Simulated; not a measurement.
## TiAl2O5 (Cmcm): H_i (bond centre, by O), q = +1

Wanted: the geometry of H_i (bond centre, by O) at charge +1 in TiAl2O5 (Cmcm), and the states that it brings. We take a cell of 96 host atoms with 1 H put in.

Program: an electronic-structure code. Level of theory: plane-wave PAW DFT, LDA; relaxation and single points of a defect supercell at fixed charge in a uniform background. Results are calculated unless marked as measured.

### 1. Starting point

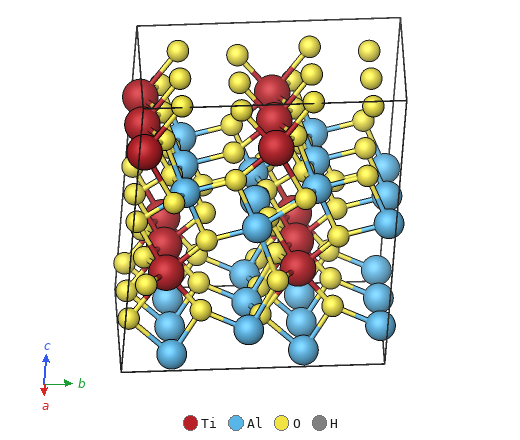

The cell as given, slightly off an axis (titanium red, aluminium blue, oxygen yellow, hydrogen grey). Bonds to atoms that aren't drawn are left out. H lies hidden behind other atoms in this view.

The cell holds 97 atoms: 12 Ti, 24 Al, 60 O and 1 H. Cell: a = 10.722 Å, b = 9.935 Å, c = 9.542 Å, α = 90.0°, β = 90.0°, γ = 111.1°. It derives from TiAl2O5 (space group Cmcm). Nearest the centre at fractional (0.471, 0.664, 0.439): H97 at 0.00 Å, O58 at 0.92 Å, Al54 at 0.92 Å, O57 at 2.04 Å, O61 at 2.12 Å, O47 at 2.20 Å, O64 at 2.22 Å, Al53 at 2.31 Å. The cell carries charge +1.

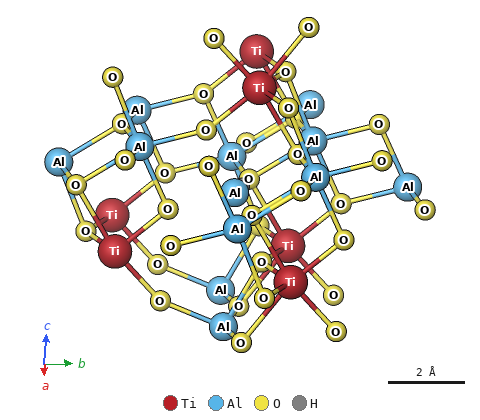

The atoms within 5 Å of the centre.

The host's dielectric constants go in as inputs: (4.04, 4.01, 4.42) for the electrons alone, (10.47, 9.50, 23.16) with the ions, from a response run on this crystal (DFPT, PBEsol) at that run's own cell.

The cell's shortest repeat is 9.5 Å.

### 2. Relaxation, LDA

Each atom starts 0.05 Å or so off its site in a random direction. Forces are taken at the zone centre alone. The cell holds 1 electron fewer than the neutral one, with a uniform background that keeps it neutral on the whole.

The input, qp1.relax_smeared/input.yaml:

```yaml
crystal:
  lattice:
    - [-3.57390704, 0.0, 0.0]
    - [1.78695352, -4.63500727, 0.0]
    - [0.0, 0.0, 9.54202635]
  atoms:
    - { symbol: Ti, position: [0.31364065, 0.6272813, 0.25] }
    - { symbol: Ti, position: [0.68635935, 0.3727187, 0.75] }
    - { symbol: Al, position: [0.35954978, 0.71909957, 0.94355071] }
    - { symbol: Al, position: [0.64045022, 0.28090043, 0.05644929] }
    - { symbol: Al, position: [0.35954978, 0.71909957, 0.55644929] }
    - { symbol: Al, position: [0.64045022, 0.28090043, 0.44355071] }
    - { symbol: O, position: [0.18736305, 0.3747261, 0.06644794] }
    - { symbol: O, position: [0.81263695, 0.6252739, 0.93355206] }
    - { symbol: O, position: [0.81263695, 0.6252739, 0.56644794] }
    - { symbol: O, position: [0.18736305, 0.3747261, 0.43355206] }
    - { symbol: O, position: [0.45502082, 0.91004164, 0.11767617] }
    - { symbol: O, position: [0.54497918, 0.08995836, 0.88232383] }
    - { symbol: O, position: [0.73428831, 0.46857663, 0.25] }
    - { symbol: O, position: [0.26571169, 0.53142337, 0.75] }
    - { symbol: O, position: [0.45502082, 0.91004164, 0.38232383] }
    - { symbol: O, position: [0.54497918, 0.08995836, 0.61767617] }
  supercell: [3, 2, 1]
  defects:
    - { interstitial: { symbol: H, position: [0.471343, 0.664029, 0.438969] } }
total_charge: 1
basis:
  ecutwfc: 420
  xc_grid: 2
hamiltonian:
  xc: lda
kpoints:
  mp_grid: { grid: [1, 1, 1] }
scf:
  occupations: { method: fermi_dirac, width: 0.01 }
  max_iter: 80
output:
  forces: true
  charged_corrections: { epsilon: [4.04, 4.01, 4.42], static_epsilon: [10.47, 9.5, 23.16] }
relax:
  f_tol: 0.01
  max_steps: 80
  random_displacement: { amplitude: 0.05, seed: 7 }
checkpoint:
  write: "../qp1.relax_smeared.run"
  compress: false
  write_wavefunctions: true
  write_every: 100000
```

Launch:

```
$ dft run input.yaml --threads 4 --pin off --max-ram 7536MiB --backend cpu --events-out ev --progress --plain --runs-dir out
```

Numbers of over 12 decimals in the logs are rounded to 6 here.

The log of the run:

```text
[... repeated set-up lines and file paths are left out, and long positions are rounded to six places ...]
Engine: dft, x86_64-unknown-linux-gnu
Pseudopotentials: kind: paw
Pseudopotential: Ti, paw, valence charge 12, recommended cutoff 420 eV (normal), Ti.paw
Pseudopotential: Al, paw, valence charge 3, recommended cutoff 420 eV (normal), Al.paw
Pseudopotential: O, paw, valence charge 6, recommended cutoff 420 eV (normal), O.paw
Pseudopotential: H, paw, valence charge 1, recommended cutoff 420 eV (normal), H.paw
Functional definition: SPW92
  exchange = slater_x
  correlation = pw_c
Crystal: 97 atoms, lattice volume = 948.387 Å³
Basis set: ecut = 420 eV, 18519 PW (Γ), exchange–correlation on 144×144×128 points (8 copies of the dense FFT grid, shifted against one another)
Bands: 385, of which v1, the nominal top of the filled ones, is band 288 counted from 1 (287 counted from 0)
Symmetry: 1 space group operations
k-points: 1
Non-local potential: Ti, projectors of the file, l = 0: 3, l = 1: 2, l = 2: 3, l = 3: 1
Non-local potential: Al, projectors of the file, l = 0: 2, l = 1: 2, l = 2: 1
Non-local potential: O, projectors of the file, l = 0: 2, l = 1: 2, l = 2: 1
Non-local potential: H, projectors of the file, l = 0: 2, l = 1: 1
PAW form: soft (Blöchl's): semilocal exchange-correlation on the pseudo side does not see the compensation charge
PAW frozen core: Ti, regenerated for the run's functional, and the local potential with it (the file was generated under x = pbe(κ = 0.804, μ = 0.219515), c = pbe(β = 0.066725))
PAW frozen core: Al, regenerated for the run's functional, and the local potential with it (the file was generated under x = pbe(κ = 0.804, μ = 0.219515), c = pbe(β = 0.066725))
PAW frozen core: O, regenerated for the run's functional, and the local potential with it (the file was generated under x = pbe(κ = 0.804, μ = 0.219515), c = pbe(β = 0.066725))
PAW one-centre angular grid: Ti, 590 points (default); XC on 64 Gauss nodes
PAW one-centre angular grid: Al, 110 points (default); XC on 64 Gauss nodes
PAW one-centre angular grid: O, 110 points (default); XC on 64 Gauss nodes
PAW one-centre angular grid: H, 110 points (default); XC on 64 Gauss nodes
Initial density: superposition of atomic densities (neutral atoms scaled as one to the charged cell's electrons: chi_scale 0, normalization atom), corrected by the library's trained network
Initial wavefunctions: pseudopotential atomic-orbital guess
Functional: x = slater, c = lda
SCF iter   1: F=—  HF=-75189.519409 eV  |F-HF|=—  |Δ(HF+E_count)|=         —  Δρ=2.05e-2  dr2=4.66e0  ethr=1.77e-3  ⟨swp⟩=6.0  Hψ=1633  notcnv=0  defer=24
preconditioner: auto → Resta (q_TF=auto, 2.511 Å⁻¹)  ε∞=5.2  [insulator: Δε(μ)=2.406 eV  Ē_g=12.827 eV  σ=0.010 eV  W_gap=1.00  n_scr=248 (ndim 8)  ℏωp=26.4 eV  f_vac=0.051  D(μ)=0.00/eV (n_scr^D=0)  ε∞_Penn≈5.2]
SCF iter   2: F=—  HF=-75188.580806 eV  |F-HF|=—  |Δ(HF+E_count)|=   9.39e-1  Δρ=1.02e-2  dr2=1.06e0  ethr=8.08e-4  ⟨swp⟩=3.0  Hψ=689  notcnv=0  defer=92
SCF iter   3: F=—  HF=-75188.379744 eV  |F-HF|=—  |Δ(HF+E_count)|=   2.01e-1  Δρ=4.19e-3  dr2=2.33e-1  ethr=1.84e-4  ⟨swp⟩=3.0  Hψ=541  notcnv=0  defer=92
SCF iter   4: F=—  HF=-75188.310886 eV  |F-HF|=—  |Δ(HF+E_count)|=   6.89e-2  Δρ=1.85e-3  dr2=6.02e-2  ethr=4.05e-5  ⟨swp⟩=3.0  Hψ=875  notcnv=0  defer=91
SCF iter   5: F=—  HF=-75188.293113 eV  |F-HF|=—  |Δ(HF+E_count)|=   1.78e-2  Δρ=7.37e-4  dr2=8.54e-3  ethr=1.04e-5  ⟨swp⟩=5.0  Hψ=548  notcnv=0  defer=91
SCF iter   6: F=—  HF=-75188.290962 eV  |F-HF|=—  |Δ(HF+E_count)|=   2.15e-3  Δρ=4.39e-4  dr2=2.17e-3  ethr=1.48e-6  ⟨swp⟩=3.0  Hψ=738  notcnv=0  defer=91
SCF iter   7: F=—  HF=-75188.292141 eV  |F-HF|=—  |Δ(HF+E_count)|=   1.18e-3  Δρ=1.31e-4  dr2=1.74e-4  ethr=3.77e-7  ⟨swp⟩=3.0  Hψ=589  notcnv=0  defer=91
SCF iter   8: F=—  HF=-75188.292113 eV  |F-HF|=—  |Δ(HF+E_count)|=   2.88e-5  Δρ=7.31e-5  dr2=5.57e-5  ethr=3.03e-8  ⟨swp⟩=3.0  Hψ=571  notcnv=0  defer=91
SCF iter   9: F=—  HF=-75188.292105 eV  |F-HF|=—  |Δ(HF+E_count)|=   7.25e-6  Δρ=2.97e-5  dr2=1.02e-5  ethr=9.67e-9  ⟨swp⟩=2.0  Hψ=567  notcnv=0  defer=91
SCF iter  10: F=—  HF=-75188.292105 eV  |F-HF|=—  |Δ(HF+E_count)|=   7.23e-7  Δρ=1.55e-5  dr2=2.51e-6  ethr=4.34e-10  ⟨swp⟩=4.0  Hψ=1193  notcnv=0
SCF iter  11: F=-75188.292104 eV  HF=-75188.292104 eV  |F-HF|=1.14e-7  |Δ(HF+E_count)|=   2.66e-7  Δρ=5.50e-6  dr2=3.24e-7  ethr=4.34e-10  ⟨swp⟩=4.0  Hψ=967  notcnv=0
SCF 1 converged in 11 iterations: F = -75188.292104 eV  dr2 = 3.24e-7
  greatest PAW one-centre occupation: 0.999 electrons in one spin orbital (limit 2), on the Ti atom at site 65 (counted from 0), in its partial waves of l = 0
relax step   1: F+E_penalty+E_count = -75188.29210425 eV  Δ(F+E_penalty+E_count) = +0.000e0 eV  max|allowed force component| = 3.998e1 eV/Å  Δτ_max = 0.0000 Å  (11 SCF iters, dr2 threshold 2.50e-6 eV, accepted)
[... the SCF cycles and remarks between the steps are left out from here to the last step ...]
relax step   2: F+E_penalty+E_count = -75195.45520779 eV  Δ(F+E_penalty+E_count) = -7.163e0 eV  max|allowed force component| = 1.966e1 eV/Å  Δτ_max = 0.1071 Å  (7 SCF iters, dr2 threshold 1.00e-4 eV, accepted)
relax step   3: F+E_penalty+E_count = -75199.46840581 eV  Δ(F+E_penalty+E_count) = -4.013e0 eV  max|allowed force component| = 7.594e0 eV/Å  Δτ_max = 0.1910 Å  (7 SCF iters, dr2 threshold 1.00e-4 eV, accepted)
relax step   4: F+E_penalty+E_count = -75199.91337116 eV  Δ(F+E_penalty+E_count) = -4.450e-1 eV  max|allowed force component| = 5.913e0 eV/Å  Δτ_max = 0.0396 Å  (6 SCF iters, dr2 threshold 1.00e-4 eV, accepted)
relax step   5: F+E_penalty+E_count = -75201.11748743 eV  Δ(F+E_penalty+E_count) = -1.204e0 eV  max|allowed force component| = 2.020e0 eV/Å  Δτ_max = 0.2000 Å  (6 SCF iters, dr2 threshold 1.00e-4 eV, accepted)
relax step   6: F+E_penalty+E_count = -75201.61815733 eV  Δ(F+E_penalty+E_count) = -5.007e-1 eV  max|allowed force component| = 2.211e0 eV/Å  Δτ_max = 0.1952 Å  (6 SCF iters, dr2 threshold 1.00e-4 eV, accepted)
relax step   7: F+E_penalty+E_count = -75201.93820245 eV  Δ(F+E_penalty+E_count) = -3.200e-1 eV  max|allowed force component| = 2.250e0 eV/Å  Δτ_max = 0.1907 Å  (5 SCF iters, dr2 threshold 1.00e-4 eV, accepted)
relax step   8: F+E_penalty+E_count = -75202.30136319 eV  Δ(F+E_penalty+E_count) = -3.632e-1 eV  max|allowed force component| = 1.912e0 eV/Å  Δτ_max = 0.1950 Å  (5 SCF iters, dr2 threshold 1.00e-4 eV, accepted)
relax step   9: F+E_penalty+E_count = -75202.71425404 eV  Δ(F+E_penalty+E_count) = -4.129e-1 eV  max|allowed force component| = 1.508e0 eV/Å  Δτ_max = 0.2000 Å  (6 SCF iters, dr2 threshold 1.00e-4 eV, accepted)
relax step  10: F+E_penalty+E_count = -75203.09717454 eV  Δ(F+E_penalty+E_count) = -3.829e-1 eV  max|allowed force component| = 1.181e0 eV/Å  Δτ_max = 0.1961 Å  (6 SCF iters, dr2 threshold 1.00e-4 eV, accepted)
relax step  11: F+E_penalty+E_count = -75203.32897620 eV  Δ(F+E_penalty+E_count) = -2.318e-1 eV  max|allowed force component| = 6.217e-1 eV/Å  Δτ_max = 0.2000 Å  (6 SCF iters, dr2 threshold 1.00e-4 eV, accepted)
relax step  12: F+E_penalty+E_count = -75203.44147545 eV  Δ(F+E_penalty+E_count) = -1.125e-1 eV  max|allowed force component| = 5.916e-1 eV/Å  Δτ_max = 0.2000 Å  (6 SCF iters, dr2 threshold 1.00e-4 eV, accepted)
relax step  13: F+E_penalty+E_count = -75203.43160020 eV  Δ(F+E_penalty+E_count) = +9.875e-3 eV  max|allowed force component| = 1.030e0 eV/Å  Δτ_max = 0.1236 Å  (5 SCF iters, dr2 threshold 9.70e-5 eV, rejected (line search))
relax step  14: F+E_penalty+E_count = -75203.46009714 eV  Δ(F+E_penalty+E_count) = -1.862e-2 eV  max|allowed force component| = 6.554e-2 eV/Å  Δτ_max = 0.0608 Å  (9 SCF iters, accepted)
relax step  15: F+E_penalty+E_count = -75203.46203611 eV  Δ(F+E_penalty+E_count) = -1.939e-3 eV  max|allowed force component| = 1.879e-1 eV/Å  Δτ_max = 0.0870 Å  (8 SCF iters, dr2 threshold 2.68e-7 eV, accepted)
relax step  16: F+E_penalty+E_count = -75203.46403475 eV  Δ(F+E_penalty+E_count) = -1.999e-3 eV  max|allowed force component| = 1.039e-1 eV/Å  Δτ_max = 0.0308 Å  (6 SCF iters, dr2 threshold 2.21e-6 eV, accepted)
relax step  17: F+E_penalty+E_count = -75203.46468907 eV  Δ(F+E_penalty+E_count) = -6.543e-4 eV  max|allowed force component| = 2.838e-2 eV/Å  Δτ_max = 0.0097 Å  (5 SCF iters, dr2 threshold 3.30e-6 eV, accepted)
SCF iter   1: F=—  HF=-75203.463105 eV  |F-HF|=—  |Δ(HF+E_count)|=         —  Δρ=1.39e-4  dr2=9.37e-5  ethr=1.40e-7  ⟨swp⟩=4.0  Hψ=905  notcnv=0  defer=92
SCF iter   2: F=—  HF=-75203.464757 eV  |F-HF|=—  |Δ(HF+E_count)|=   1.65e-3  Δρ=7.03e-5  dr2=2.40e-5  ethr=1.63e-8  ⟨swp⟩=2.0  Hψ=622  notcnv=0  defer=92
SCF iter   3: F=—  HF=-75203.464752 eV  |F-HF|=—  |Δ(HF+E_count)|=   5.28e-6  Δρ=3.19e-5  dr2=9.11e-6  ethr=4.17e-9  ⟨swp⟩=3.0  Hψ=560  notcnv=0  defer=92
SCF iter   4: F=—  HF=-75203.464750 eV  |F-HF|=—  |Δ(HF+E_count)|=   1.79e-6  Δρ=7.64e-6  dr2=5.22e-7  ethr=1.58e-9  ⟨swp⟩=2.0  Hψ=552  notcnv=0  defer=92
SCF iter   5: F=—  HF=-75203.464750 eV  |F-HF|=—  |Δ(HF+E_count)|=   7.75e-8  Δρ=3.55e-6  dr2=1.04e-7  ethr=1.74e-11  ⟨swp⟩=4.0  Hψ=1145  notcnv=0
SCF iter   6: F=-75203.464750 eV  HF=-75203.464750 eV  |F-HF|=8.15e-9  |Δ(HF+E_count)|=   1.51e-8  Δρ=1.31e-6  dr2=1.61e-8  ethr=1.74e-11  ⟨swp⟩=3.0  Hψ=965  notcnv=0
SCF 18 converged in 6 iterations: F = -75203.464750 eV  dr2 = 1.61e-8
relax step  18: F+E_penalty+E_count = -75203.46474991 eV  Δ(F+E_penalty+E_count) = -6.085e-5 eV  max|allowed force component| = 4.717e-3 eV/Å  Δτ_max = 0.0028 Å  (6 SCF iters, accepted)
NSCF: frozen V_eff on 1 k-points
the band table was solved once a step of the walk had ended and its energy, with any forces and stress, was formed, with the checks that follow a solve (1627 applications of the Hamiltonian). They found nothing against the state; [...]
SCF converged after 6 iterations
Free energy (F): -75203.464750 eV
Harris-Foulkes:  -75203.464750 eV  (|F-HF|=8.15e-9)
Internal energy: -75203.464750 eV  (E = F + TS)
E sigma→0 (E₀):  -75203.464750 eV
Fermi energy:    8.492272 eV
--- Per-component energies (eV) ---
  E_band       = -2710.027355
  E_kinetic    = 14556.459195
  E_local      = -36502.267046  (includes V_loc(G=0)·N_el)
  E_nonlocal   = 3313.273342
  E_hartree    = 14074.133085
  E_xc         = -6539.539767
  E_vxc        = -7869.092908  (∫ρ·V_xc dr)
  E_paw        = -31459.750579  (= ΣΔE_a)
  E_vpaw       = -4356.818694  (= ΣTr[D̂ρ^β])
  E_aug_tail   = 0.152405  (compensation charges beyond the density's cutoff)
  E_ewald      = -32656.989276
  E_core_change = 11.063890  (= ΣΔE_core)
  E_smearing   = -0.000000  (= −TS)
  E_closure    = -0.000000  (closes the sum)
  E_deformation_potential = 17.558980  (in the stress; not in F)
  Σ components = -75203.464750   (vs F -75203.464750, Δ=0.00e0)
--- Forces (eV/Å), atoms counted from 1 ---
  atom   1  Ti     0.00201675     0.00081704     0.00017321
  atom   2  Ti     0.00200013    -0.00053738     0.00029599
  [... 44 atoms left out ...]
  atom  47  O     -0.00254190    -0.00030719    -0.00056770
  [... 1 atom left out ...]
  atom  49  Ti     0.00139311     0.00019686    -0.00049637
  [... 3 atoms left out ...]
  atom  53  Al     0.00027328     0.00115783    -0.00078093
  atom  54  Al     0.00197706    -0.00208592    -0.00005139
  [... 2 atoms left out ...]
  atom  57  O     -0.00101721     0.00067948     0.00072134
  atom  58  O     -0.00093173    -0.00362477     0.00003922
  [... 2 atoms left out ...]
  atom  61  O     -0.00471612    -0.00028110    -0.00145203
  [... 2 atoms left out ...]
  atom  64  O     -0.00039067     0.00088154     0.00108473
  [... 25 atoms left out ...]
  atom  90  O     -0.00135032     0.00030800     0.00150519
  [... 6 atoms left out ...]
  atom  97  H     -0.00028651     0.00274258    -0.00033669
  max |Σ_I F_I| component: 5.06e-5 eV/Å
--- Charged-cell corrections in eV (Makov–Payne, q = +1.000 e, ε = [10.470, 9.500, 23.160]) ---
  F (periodic)     = -75203.464750  (uncorrected; the corrections below are reported, never added to it)
  E_corr1          = +0.146512  (monopole, q²α_M/2ε̄L, of the cell on which ε is isotropic)
  F Makov-Payne    = -75203.318238  (F + E_corr1; no measured alignment; for a localised charge, not one spread in a band: unchecked)
  no potential alignment in this run, which stands beside a crystal: run the host's input off dft write-host-input, and read the two finished runs by dft place-levels (neither reads a slab, a wire or a sheet, whose cell leaves a vacuum)
--- Band table (eV) ---
  k-point 0: bands = ["-48.6723", "-48.6205", "-48.6156", "-48.6021", [... 377 left out ...] "17.9726", "18.0701", "18.1304", "18.2292"]
--- Relaxed structure (18 steps of the walk, 17 accepted, 0 SCFs on fresh bases) ---
  F+E_penalty+E_count = -75203.46474991 eV   max|allowed force component| = 4.717e-3 eV/Å
  atoms:
    - { symbol: Ti, position: [0.103488, 0.312160, 0.249916] }
    - { symbol: Ti, position: [0.229951, 0.187486, 0.750531] }
    [... 44 atoms left out ...]
    - { symbol: O, position: [0.488226, 0.455090, 0.383026] }
    [... 1 atom left out ...]
    - { symbol: Ti, position: [0.439915, 0.818303, 0.246404] }
    [... 3 atoms left out ...]
    - { symbol: Al, position: [0.457938, 0.872794, 0.574313] }
    - { symbol: Al, position: [0.555828, 0.640960, 0.445161] }
    [... 2 atoms left out ...]
    - { symbol: O, position: [0.595978, 0.808059, 0.560788] }
    - { symbol: O, position: [0.382765, 0.646945, 0.412288] }
    [... 2 atoms left out ...]
    - { symbol: O, position: [0.580651, 0.737988, 0.252682] }
    [... 2 atoms left out ...]
    - { symbol: O, position: [0.516810, 0.545579, 0.618482] }
    [... 25 atoms left out ...]
    - { symbol: O, position: [0.733281, 0.690588, 0.436271] }
    [... 6 atoms left out ...]
    - { symbol: H, position: [0.349902, 0.548558, 0.370237] }
```

Elapsed: 70 s, on 4 threads of Intel Xeon 6975P-C (Granite Rapids), shared host; peak memory 1.5 GiB; 4.1 min of CPU time.

The steps of the relaxation:

```csv
step,energy less that of the first step (eV),largest force component (eV/Å)
1,0.0000,39.9784
2,-7.1631,19.6642
3,-11.1763,7.5939
4,-11.6213,5.9130
5,-12.8254,2.0205
6,-13.3261,2.2111
7,-13.6461,2.2504
8,-14.0093,1.9115
9,-14.4222,1.5080
10,-14.8051,1.1807
11,-15.0369,0.6217
12,-15.1494,0.5916
13,-15.1395,1.0295
14,-15.1680,0.0655
15,-15.1699,0.1879
16,-15.1719,0.1039
17,-15.1726,0.0284
18,-15.1726,0.0047
```

Relaxation step 13 was tried and not accepted.

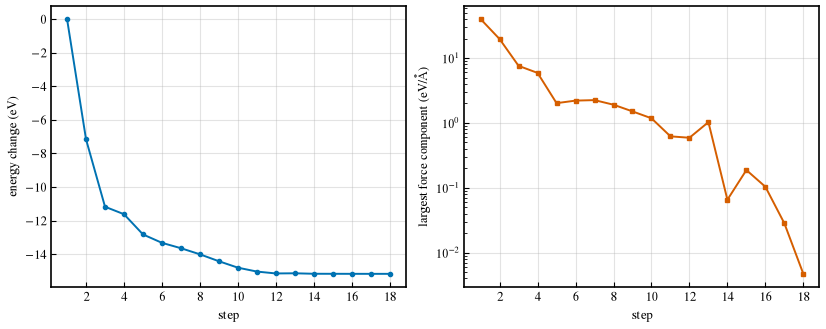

Energy and largest force along the relaxation.

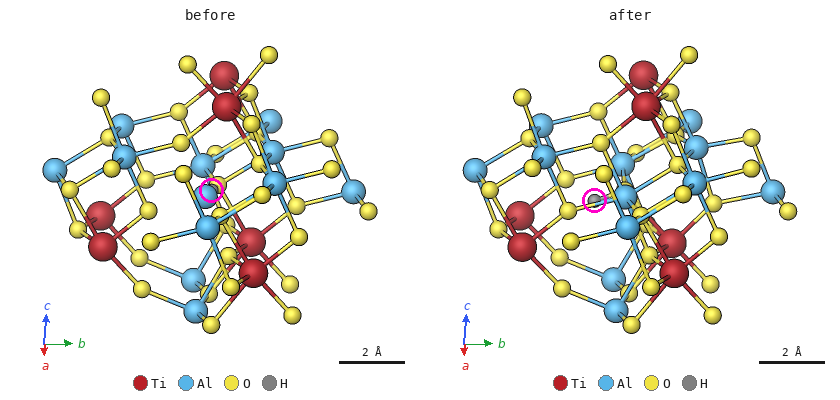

Before and after: the atoms that start within 5 Å of the centre. H97, which moves most, is ringed if it is among them.

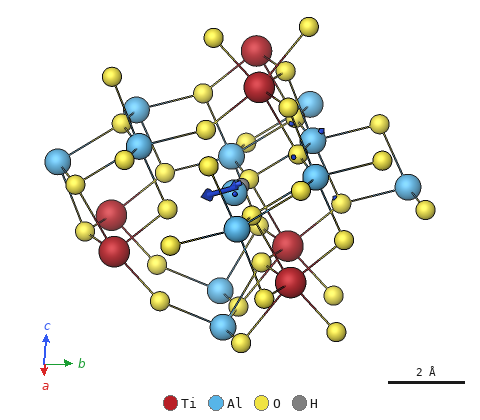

Displacements in the relaxation from the typed sites near the centre, scaled, the mean shift taken out; the longest in the cell stands for 1.54 Å.

The atoms that moved most (Å, from the sites as typed, ahead of the random displacement, the mean shift of all atoms taken out):

```csv
atom,dx,dy,dz,length
H97,0.885,1.072,-0.656,1.537
O58,-0.009,0.377,-0.203,0.428
Al53,-0.008,-0.121,0.171,0.209
O63,-0.008,0.090,0.074,0.117
O25,-0.085,0.049,-0.054,0.112
Al54,-0.099,-0.003,0.016,0.100
O57,0.068,0.044,-0.054,0.097
Ti34,-0.011,-0.088,0.040,0.097
```

The largest force component ends at 0.0047 eV/Å, within the tolerance of 0.01 eV/Å. The energy fell by 15.17 eV, counted from the randomly displaced start.

Neighbours of H97 at the end:

```csv
atom,distance (Å)
O58,0.996
O15,2.013
O47,2.017
Al22,2.182
Al54,2.184
O29,2.749
O61,2.752
Ti49,2.766
```

(Continued in part 2 of 2.)

[Logs are printed without paths, hosts, clocks, repeated set-up lines and the standing remarks that a program may print on its own settings, such as how far it seeks lower states.]

[Hosts, paths, dates, database ids (printed as entryN), source tags and the programs' standing remarks are cut or masked in the printed files.]

[A defect's name tells the site on which it was built; relaxed atoms can leave that site.]

[For some hosts the program warned that the k-mesh of the response run may be too coarse for force constants and the static dielectric constant; such warnings are not shown here.]
